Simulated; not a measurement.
**Formation energy and levels of the self-interstitial C_i (6-fold void) in C (Fd-3m)**

Charge states of C_i (6-fold void) in C (Fd-3m), set against the band edges. Model: a cell of 128 host atoms with 1 C put in.

Program: an electronic-structure code. Level of theory: place-levels on PBEsol runs: charge-transition levels and formation energies with image-charge correction and potential alignment at the atomic sites. Results are calculated unless marked as measured.

**Measured values to reproduce.**

For C, diamond (bulk crystal), “Fermi level pinning by defects can explain the large reported carbon 1s binding energy variations in diamond” (2019, arxiv:1902.02958) quotes earlier work: band gap (band gap, experimental literature value) 5.5 eV [literature value quoted in passing in the introduction; temperature not stated].

### Step 1. The structure

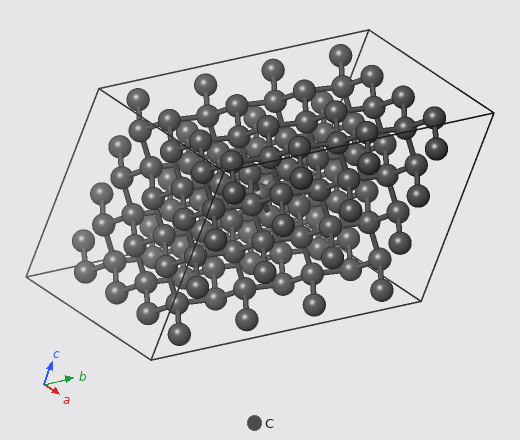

The starting structure, seen slightly off an axis (carbon dark grey).

The cell holds 129 atoms: 129 C. Its edges and angles: a = 10.052 Å, b = 10.052 Å, c = 10.052 Å, α = 60.0°, β = 60.0°, γ = 60.0°. It derives from C (space group Fd-3m). Nearest the centre at fractional (0.531, 0.156, 0.656): C129 at 0.00 Å, C78 at 1.47 Å, C72 at 1.47 Å, C70 at 1.47 Å, C79 at 1.47 Å, C77 at 1.47 Å, C71 at 1.47 Å, C48 at 2.31 Å.

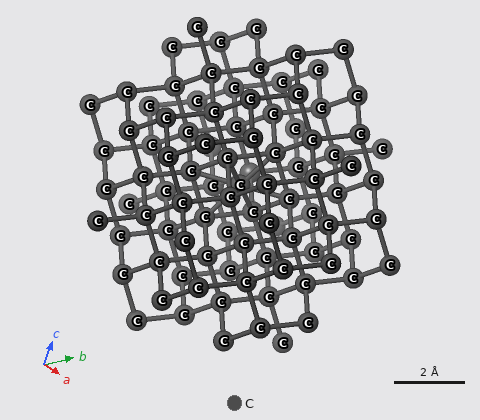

The atoms within 5 Å of the centre.

Known beforehand: the electronic dielectric constant, 5.87, and the static one, 5.87, from a response run on this crystal (DFPT, PBEsol) at that run's own cell.

The cell's shortest repeat is 10.1 Å.

### Step 2. What was run first

A transition level is the Fermi level at which two charge states cost the same, so each charge needs its own total energy, at its own relaxed structure.

Random displacements of about 0.05 Å break the site symmetry at the start, so that the relaxation can reach a distorted minimum if there is one. Forces are taken at one point at (¼, ¼, ¼). The cell holds 2 electrons more than the neutral one, with a uniform background that keeps it neutral on the whole.

The sampling was tested on the host first: at the k-points planned (1x1x1 shifted 0.25 0.25 0.25) its energy lies 0.034 eV an atom from the dense-mesh value, so the final energies take a denser sampling.

One state's input; the others differ in charge, spin, start and seed, and in occupations where the table says so.

Contents of qm2.relax/input.yaml:

```yaml
crystal:
  lattice:
    - [0.0, 1.7769015, 1.7769015]
    - [1.7769015, 0.0, 1.7769015]
    - [1.7769015, 1.7769015, 0.0]
  atoms:
    - { symbol: C, position: [0.0, 0.0, 0.0] }
    - { symbol: C, position: [0.25, 0.25, 0.25] }
  supercell: [4, 4, 4]
  defects:
    - { interstitial: { symbol: C, position: [0.53125, 0.15625, 0.65625] } }
total_charge: -2
basis:
  ecutwfc: 420
  xc_grid: 2
hamiltonian:
  xc: pbesol
kpoints:
  mp_grid: { grid: [1, 1, 1], shift: [0.25, 0.25, 0.25] }
scf:
  occupations: { method: fixed }
  max_iter: 60
output:
  forces: true
  charged_corrections: { epsilon: 5.87, static_epsilon: 5.87 }
relax:
  f_tol: 0.02
  max_steps: 80
  random_displacement: { amplitude: 0.05, seed: 7004 }
checkpoint:
  write: "../qm2.relax.run"
  compress: false
  write_wavefunctions: true
  write_every: 100000
```

The run is started by

```sh
> dft run input.yaml --threads 8 --pin off --max-ram 22609MiB --backend cpu --events-out ev --progress --plain --runs-dir out
```

Defect states can disperse in a cell of this size, so the energy is taken again at a 2×2×2 shifted mesh, on the relaxed structure.

The run of this state that the levels use, under PBEsol:

Contents of qm2.point/input.yaml:

```yaml
crystal:
  checkpoint: "../qm2.relax.run"
  host: checkpoint
total_charge: -2
basis:
  ecutwfc: 420
  xc_grid: 2
hamiltonian:
  xc: pbesol
kpoints:
  mp_grid: { grid: [2, 2, 2], shift: [0.5, 0.5, 0.5] }
scf:
  occupations: { method: fermi_dirac, width: 0.01 }
  max_iter: 60
output:
  forces: true
  eigenvalues: true
  charged_corrections:
    epsilon: 5.87
    static_epsilon: 5.87
    defect_position: [0.53125, 0.15625, 0.65625]
  eigenstates: { localisation: true }
  populations: true
checkpoint:
  read: "../qm2.relax.run"
  write: "../qm2.point.run"
  compress: false
  write_wavefunctions: false
  write_every: 100000
```

Relaxations under PBEsol at one point at (¼, ¼, ¼); times on 8 threads of Arm Neoverse V2, shared host:

```csv
charge,moment (μB),occupations,outcome,steps,largest displacement against the far atoms (Å),time
−2,0,fixed,converged,25,0.92,3.3 min
−1,1,fixed,converged,13,0.93,4.5 min
0,0,fixed,converged,20,0.93,2.6 min
+1,1,fixed,converged,14,0.93,4.7 min
+2,0,fixed,converged,19,0.93,2.3 min
0,2,fixed,converged,15,0.93,3.9 min
+2,2,fixed,converged,14,0.93,4.5 min
```

Single points under PBEsol at a 2×2×2 shifted mesh; times on 8 threads of Arm Neoverse V2, shared host:

```csv
charge,moment (μB),occupations,outcome,time
−2,0,fermi-dirac,converged,62 s
−1,1,fermi-dirac,converged,2.8 min
0,0,fermi-dirac,converged,67 s
+1,1,fermi-dirac,converged,3.1 min
+2,0,fermi-dirac,converged,66 s
0,2,fermi-dirac,converged,2.6 min
+2,2,fermi-dirac,converged,2.9 min
```

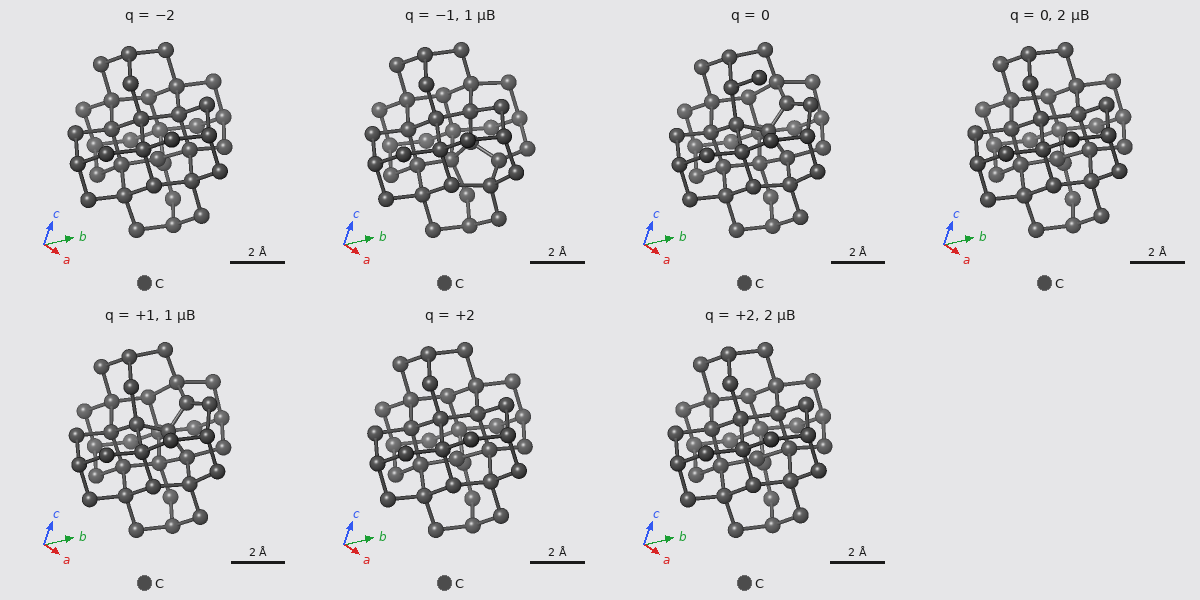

The structures near the centre after relaxation with PBEsol, by charge.

Distances (Å) from C129 to the nearest atoms after relaxation with PBEsol:

```csv
charge,moment (μB),1.,2.,3.,4.,5.,6.
−2,0,C 1.30,C 1.39,C 1.39,C 2.19,C 2.19,C 2.19
−1,1,C 1.29,C 1.40,C 1.40,C 2.17,C 2.17,C 2.19
0,0,C 1.28,C 1.40,C 1.40,C 2.16,C 2.16,C 2.19
0,2,C 1.30,C 1.40,C 1.41,C 2.19,C 2.19,C 2.19
+1,1,C 1.29,C 1.40,C 1.40,C 2.17,C 2.18,C 2.18
+2,0,C 1.29,C 1.39,C 1.40,C 2.17,C 2.17,C 2.19
+2,2,C 1.29,C 1.40,C 1.41,C 2.17,C 2.18,C 2.18
```

### Step 3. Placing the levels, PBEsol

A charged cell interacts with its images and the background, and its potential has another zero than the host's. place-levels removes the first by a point-charge model, screened by the static dielectric constant since the ions have relaxed around the charge, and the second by comparing potentials at atoms far from the defect.

The host is a run of the defect-free crystal in the same cutoffs, grids and k-points, so that basis and sampling errors cancel in part in the differences. The host is run in a cell of 2 atoms on a matching mesh. Its band edges are searched through the zone by a band path, so the gap is smaller than, or equal to, that on the mesh. Chemical potentials are energies per atom of C (diamond), run with the same functional and cutoff. Carbon is taken as diamond, which semilocal functionals can put about 0.1 eV an atom over graphite.

Contents of levels.point.yaml:

```yaml
host:
  run: host.point.run
states: [qm2.point.run, qm1_M1.point.run, q0.point.run, qp1_M1.point.run, qp2.point.run, q0_M2.point.run, qp2_M2.point.run]
geometry_from:
  qm2.point.run: qm2.relax.run
  qm1_M1.point.run: qm1_M1.relax.run
  q0.point.run: q0.relax.run
  qp1_M1.point.run: qp1_M1.relax.run
  qp2.point.run: qp2.relax.run
  q0_M2.point.run: q0_M2.relax.run
  qp2_M2.point.run: qp2_M2.relax.run
  host.point.run: host.relax.run
chemical_potentials:
  C:
    energy: -246.667945
    dataset: <sha256 of the dataset>
epsilon: 5.87
static_epsilon: 5.87
vertical:
  - { from: qm2.point.run, to: qm2.point_neutral.run }
  - { from: qm1_M1.point.run, to: qm1_M1.point_neutral.run }
  - { from: qp1_M1.point.run, to: qp1_M1.point_neutral.run }
  - { from: qp2.point.run, to: qp2.point_neutral.run }
  - { from: qp2_M2.point.run, to: qp2_M2.point_neutral.run }
```

The run is started by

```sh
> dft place-levels levels.point.yaml -- --threads 8 --pin off --max-ram 22609MiB
```

Numbers of over 12 decimals in the logs are rounded to 6 here.

The log of the run:

```text
[... repeated set-up lines and file paths are left out, and long positions are rounded to six places ...]
(+2/+1) 0.000 eV above the valence edge (-0.729 eV without the band-filling correction), 4.018 eV under the conduction edge
(+1/0) 0.852 eV above the valence edge, 3.166 eV under the conduction edge
(0/-1) 3.234 eV above the valence edge, 0.784 eV under the conduction edge
(-1/-2) 4.018 eV above the valence edge (+4.514 eV without the band-filling correction), 0.000 eV under the conduction edge
formation energy of charge +2: +10.759 eV with the Fermi level at the valence edge
formation energy of charge +1: +10.759 eV with the Fermi level at the valence edge
formation energy of charge 0: +11.611 eV with the Fermi level at the valence edge
formation energy of charge -1: +14.846 eV with the Fermi level at the valence edge
formation energy of charge -2: +18.864 eV with the Fermi level at the valence edge
vertical -2 to 0: no energy, since no alignment is typed
  the change from vertical[0].from (qm2.point.run) to vertical[0].to (qm2.point_neutral.run): by its potential at epsilon 5.87 it stands at 0.514 0.261 0.515, with an rms radius of about 2.0 Å (1.1 1.1 1.1 Å across the planes of the cell's vectors); [...]
vertical -1 to 0: no energy, since no alignment is typed
  the change from vertical[1].from (qm1_M1.point.run) to vertical[1].to (qm1_M1.point_neutral.run): by its potential at epsilon 5.87 it stands at 0.551 0.299 0.552, with an rms radius of about 1.7 Å (1.0 1.0 1.0 Å across the planes of the cell's vectors); [...]
vertical +1 to 0: no energy, since no alignment is typed
  the change from vertical[2].from (qp1_M1.point.run) to vertical[2].to (qp1_M1.point_neutral.run): by its potential at epsilon 5.87 it stands at 0.510 0.258 0.758, with an rms radius of about 1.5 Å (0.8 0.9 0.9 Å across the planes of the cell's vectors); [...]
vertical +2 to 0: no energy, since no alignment is typed
  the change from vertical[3].from (qp2.point.run) to vertical[3].to (qp2.point_neutral.run): by its potential at epsilon 5.87 it stands at 0.508 0.256 0.508, with an rms radius of about 1.9 Å (1.1 1.1 1.1 Å across the planes of the cell's vectors); [...]
vertical +2 to 0: no energy, since no alignment is typed
  the change from vertical[4].from (qp2_M2.point.run) to vertical[4].to (qp2_M2.point_neutral.run): by its potential at epsilon 5.87 it stands at 0.511 0.260 0.512, with an rms radius of about 3.1 Å (1.8 1.8 1.8 Å across the planes of the cell's vectors); [...]
  edges by pbesol, gap 4.018 eV; the host is sampled to repeats of 20.10 Å
  the defect's cells are sampled to repeats of 20.10 Å, like sampling
  charge +2: -31835.6797 eV with its correction of +1.698 eV, at epsilon 5.87, aligned at sites: +0.0137 eV, mean over 34 atomic sites at or beyond 5.03 Å from the defect at [0.5313, 0.1563, 0.6563], with +0.008495 for the charge's moments and without [...]
  charge +1: -31822.9065 eV with its correction of +0.464 eV, at epsilon 5.87, aligned at sites: +0.0686 eV, mean over 34 atomic sites at or beyond 5.03 Å from the defect at [0.5313, 0.1563, 0.6563], with +0.000000 for the charge's moments and without [...]
  charge 0: +0.000 eV for its dipole among its images, +0.000 omitted
  charge -1: -31791.8164 eV with its correction of +0.245 eV, at epsilon 5.87, aligned at sites: +0.1507 eV, mean over 34 atomic sites at or beyond 5.03 Å from the defect at [0.5313, 0.1563, 0.6563], with +0.000000 for the charge's moments and without [...]
  charge -2: -31773.8009 eV with its correction of +1.153 eV, at epsilon 5.87, aligned at sites: +0.2148 eV, mean over 34 atomic sites at or beyond 5.03 Å from the defect at [0.5313, 0.1563, 0.6563], with +0.000000 for the charge's moments and without [...]
  charge +2: states[6] (qp2_M2.point.run) stands 0.443 eV higher, with a moment of 2.00 μB against 0.00
  states[6] (qp2_M2.point.run): levels filled in part (TS 0.001 eV): its energy is of no whole electron's
  charge 0: states[2] (q0.point.run) stands 0.215 eV higher, with a moment of 0.00 μB against 2.00
  of states[4] (qp2.point.run): it parts from the run that its charge is read beside by 2 carriers, of which the mean alone is read, by its potential at epsilon 5.87, taken for that of held ions (one typed too small widens it): that is narrow, but one of them [...]
  of states[0] (qm2.point.run): it parts from the run that its charge is read beside by 2 carriers, of which the mean alone is read, by its potential at epsilon 5.87, taken for that of held ions (one typed too small widens it): that is narrow, but one of them [...]
  of states[6] (qp2_M2.point.run): it parts from the run at its places by a charge that spreads by about 1.8 Å along one vector (1.4 Å or more is wide), by its potential at epsilon 5.87, taken for that of held ions (one typed too small widens it), where the [...]
  of vertical[0].from (qm2.point.run): it parts from the run that its charge is read beside by 2 carriers, of which the mean alone is read, by its potential at epsilon 5.87, taken for that of held ions (one typed too small widens it): that is narrow, but one [...]
  of vertical[3].from (qp2.point.run): it parts from the run that its charge is read beside by 2 carriers, of which the mean alone is read, by its potential at epsilon 5.87, taken for that of held ions (one typed too small widens it): that is narrow, but one [...]
  vertical[4].from (qp2_M2.point.run): levels filled in part (TS 0.001 eV): its energy is of no whole electron's
  of vertical[4].from (qp2_M2.point.run): its moments are held at its close (magnetization.spin_locking), by a field of 0.575 eV a Bohr magneton, and its energy and levels are of the state that this holds: a run that lets them go can end lower; [...]
```

Run time: 1.6 s. Hardware: 8 threads of Arm Neoverse V2, shared host.

Levels between the charges placed, in eV above the valence top:

```csv
,gap (eV),(+2/+1),(+1/0),(0/−1),(−1/−2)
PBEsol,4.02,0.00,0.85,3.23,4.02
```

Corrections by state:

```csv
charge,moment (μB),image terms and alignment (eV),band filling (eV),ε used,"over the lowest of its charge, as the program ranks them, band filling apart (eV)"
+2,0.0,1.698,-0.729,5.87,0.000
+1,1.0,0.464,-,5.87,0.000
0,2.0,0.000,-,-,0.000
−1,1.0,0.245,-,5.87,0.000
−2,0.0,1.153,-0.495,5.87,0.000
+2,2.0,1.360,-,5.87,0.443
0,0.0,0.000,-,-,0.215
```

The charged structures listed were also run neutral, and place-levels reads from each pair, by the potential or the spins, how wide the charge is by which they differ; that can be the carrier of either run.

```csv
charge,rms radius (Å),spread where it is widest against the cell (Å),wide from (Å),reading
+2,1.9,1.09,1.42,narrow
+1,1.5,0.86,1.42,narrow
−1,1.7,0.98,1.42,narrow
−2,2.0,1.14,1.42,narrow
```

The neutral runs of these pairs need not share the spin of the lowest neutral state, and very wide values only mean spread over the cell.

From the program's caveats on the states, each cut to its opening words:

- charge +2, −2: it parts from the run that its charge is read beside by 2 carriers, of which the mean alone is read, by its potential at epsilon 5.87, taken for that of held [...]
- charge +2: a band-filling correction moves a carrier to the host's band edge, which changes its energy by -0.729 eV
- charge +2: the far atoms show a dipole or second moment of the defect's charge, for which the correction takes or leaves out 0.105 eV: further moments aren't read, and [...]
- charge −2: a band-filling correction moves a carrier to the host's band edge, which changes its energy by -0.495 eV
- charge −2: the far atoms show a dipole or second moment of the defect's charge, for which the correction takes or leaves out 0.157 eV: further moments aren't read, and [...]
- charge +2 (2 μB): it parts from the run at its places by a charge that spreads by about 1.8 Å along one vector (1.4 Å or more is wide), by its potential at epsilon 5.87, taken [...]
- charge +2 (2 μB): its moments are held at its close (magnetization.spin_locking), by a field of 0.575 eV a Bohr magneton, and its energy and levels are of the state that this [...]

Chemical potentials of the elements' reference phases, run alike. Formation energy by charge state (elemental references; gap 4.02 eV):

```csv
charge,at valence top (eV),at conduction bottom (eV),correction included (eV)
+2,10.76,18.80,0.97
+1,10.76,14.78,0.46
0,11.61,11.61,0.00
−1,14.85,10.83,0.24
−2,18.86,10.83,0.66
```

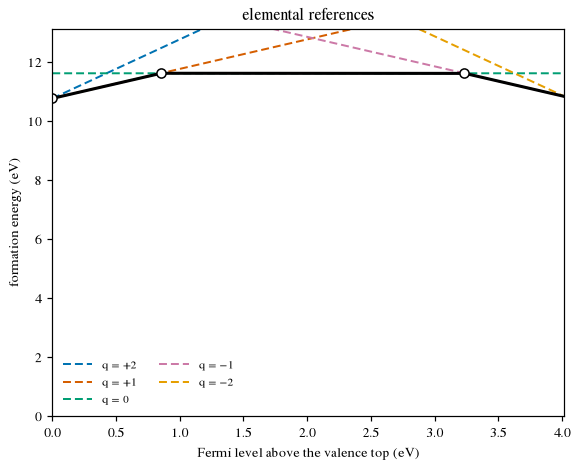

Formation energy against Fermi level; the thick line follows the lowest charge state and circles mark the transition levels.

### Step 4. Effect of the sampling

The relaxations' own energies give the levels at their sampling, for comparison.

Contents of levels.relax_mesh.yaml:

```yaml
host:
  run: host.relax.run
states: [qm2.relax.run, qm1_M1.relax.run, q0.relax.run, qp1_M1.relax.run, qp2.relax.run, q0_M2.relax.run, qp2_M2.relax.run]
chemical_potentials:
  C:
    energy: -246.667945
    dataset: <sha256 of the dataset>
```

The run is started by

```sh
> dft place-levels levels.relax_mesh.yaml -- --threads 8 --pin off --max-ram 22609MiB
```

The log of the run:

```text
(+2/+1) 0.035 eV beneath the valence edge (-0.742 eV without the band-filling correction), in the valence band
(+1/0) 0.692 eV above the valence edge, 3.317 eV under the conduction edge
(0/-1) 3.074 eV above the valence edge, 0.935 eV under the conduction edge
[...]
formation energy of charge +2: +10.684 eV with the Fermi level at the valence edge
formation energy of charge +1: +10.649 eV with the Fermi level at the valence edge
formation energy of charge 0: +11.341 eV with the Fermi level at the valence edge
formation energy of charge -1: +14.415 eV with the Fermi level at the valence edge
formation energy of charge -2: +18.424 eV with the Fermi level at the valence edge
  edges by pbesol, gap 4.009 eV; the host is sampled to repeats of 10.05 Å
[... the lines on each state left out ...]
```

Run time: 0.4 s. Hardware: 8 threads.

Levels between neighbouring charges, in eV above the valence top:

```csv
,gap (eV),(+2/+1),(+1/0),(0/−1),(−1/−2)
"one point at (¼, ¼, ¼)",4.01,-0.03,0.69,3.07,4.01
a 2×2×2 shifted mesh,4.02,0.00,0.85,3.23,4.02
```

Going from one point at (¼, ¼, ¼) to a 2×2×2 shifted mesh moves the levels that carry no band-filling term by up to 0.16 eV and formation energies against the elements by up to 0.44 eV; band-filling terms, which differ between samplings, are in these energies.

### Step 5. Summary of results

```json
{"gap of the host": "4.02 eV (PBEsol)", "level (plus 2/plus 1)": "0.00 eV above the valence top (-0.73 eV above the valence top without the band-filling term)", "level (plus 1/0)": "0.85 eV above the valence top", "level (0/minus 1)": "3.23 eV above the valence top", "level (minus 1/minus 2)": "4.02 eV above the valence top, at the conduction bottom (4.51 eV above the valence top without the band-filling term)", "lowest of the charges placed, just above the valence top (0.02 eV)": "+1", "lowest of the charges placed, just below the conduction bottom (0.02 eV)": "−1", "lowest formation energy at mid-gap of the charges run, elemental references": "11.61 eV"}
```

Of the charges placed (−2, −1, 0, +1 and +2), the lowest changes at 0.85 eV (+1/0) and 3.23 eV (0/−1) above the valence top, in a gap of 4.02 eV. States placed: +2 at 0 μB and 2 μB; +1 at 1 μB; 0 at 2 μB and 0 μB; −1 at 1 μB; −2 at 0 μB. Other spin states or structures, where not listed, weren't placed. The program finds carriers beyond a band edge of the host and adds a band-filling term at charge −2 (-0.50 eV) and +2 (-0.73 eV); steps to such a charge show no bound level, and a defect level inside a band would be read the same way. Corrections reach 1.7 eV, so the cell is small for these charges and their levels are rough. At charge −2, −1, 0, +1 and +2 the atom put in ends up to 0.9 Å from its starting place, so the name tells the start alone and the levels can join different sites. Going from one point at (¼, ¼, ¼) to a 2×2×2 shifted mesh moves the levels that carry no band-filling term by up to 0.16 eV and formation energies against the elements by up to 0.44 eV; band-filling terms, which differ between samplings, are in these energies. Charge −2 ran without spin polarisation alone, with filled and empty levels under 1 eV apart; a triplet, if lower, would move its levels. What this leaves open: PBEsol makes the gap too small and tends to spread out bound carriers; force components of up to 0.48 eV/Å remain in a run at the final settings.

Computed beside measured:

| quantity | measured | PBEsol |
| --- | --- | --- |
| band gap (least gap of the host) (eV) | 5.5 | 4.02 (-1.48 eV) |

Measured values from arxiv:1902.02958 (2019).

**Verdict.** The band gap is off by -1.48 eV: a clear miss. Local and semilocal functionals usually give gaps below the measured ones. Zero-point and thermal motion shift the measured gap.

[Logs are printed without paths, hosts, clocks, repeated set-up lines and the standing remarks that a program may print on its own settings, such as how far it seeks lower states.]

[Hosts, paths, dates, database ids (printed as entryN), source tags and the programs' standing remarks are cut or masked in the printed files.]

[Where a table of states has a column of steps, it counts the stored structures, which are thinned; the runs took as many ionic steps or more.]

[A defect's name tells the site on which it was built; relaxed atoms can leave that site.]

[For some hosts the program warned that the k-mesh of the response run may be too coarse for force constants and the static dielectric constant; such warnings are not shown here.]
